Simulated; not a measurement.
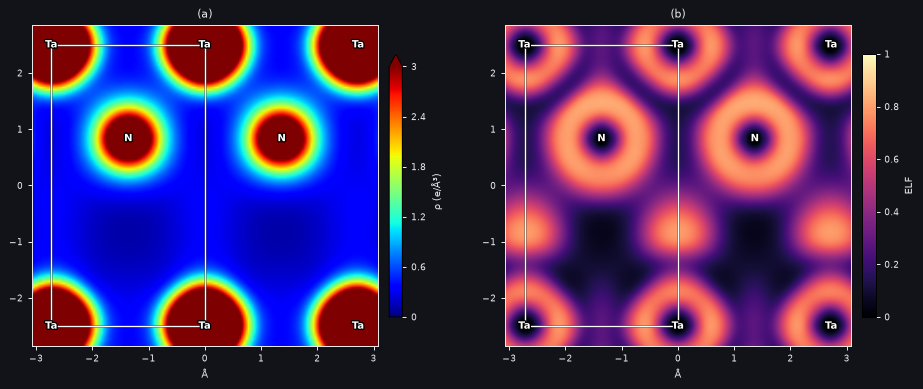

*TaN. (a) valence charge density (pseudo); (b) ELF on the (110) plane of the conventional cell.*

Space group P-6m2; computed pressure about 35 GPa in this cell.

Method: DFT PBEsol, scalar-relativistic, plane waves, PAW.

> Describe what can be read from this map.

- The plane passes through Ta and N nuclei.
- Ta–N (2.15 Å): ρ is about 0.64 e/Å³ halfway; the ELF peaks at about 0.80 in the valence shell of N, 0.6 Å from its nucleus, and is about 0.20 at the midpoint: no shared electron pair shows on this line.
- Ta–Ta (2.73 Å): the density is about 0.38 e/Å³ at the midpoint; the ELF is about 0.30 at the midpoint; no localised pair shows between them.
- Between the atoms the lowest density in this plane is 0.11 e/Å³.
- The ELF has a maximum of about 0.80 in the space between the atoms, on no atom or two-centre bond.
- The features right at Ta lie inside the PAW spheres, where the map follows smoothed inner orbitals and isn't to be read closely.

Time and hardware: the PBEsol single point behind this (2 atoms in its input) took 4 s on one thread of AMD EPYC 9R45 (Zen 5), with a peak memory of 0.47 GiB. The host was shared, and the program was a development build.
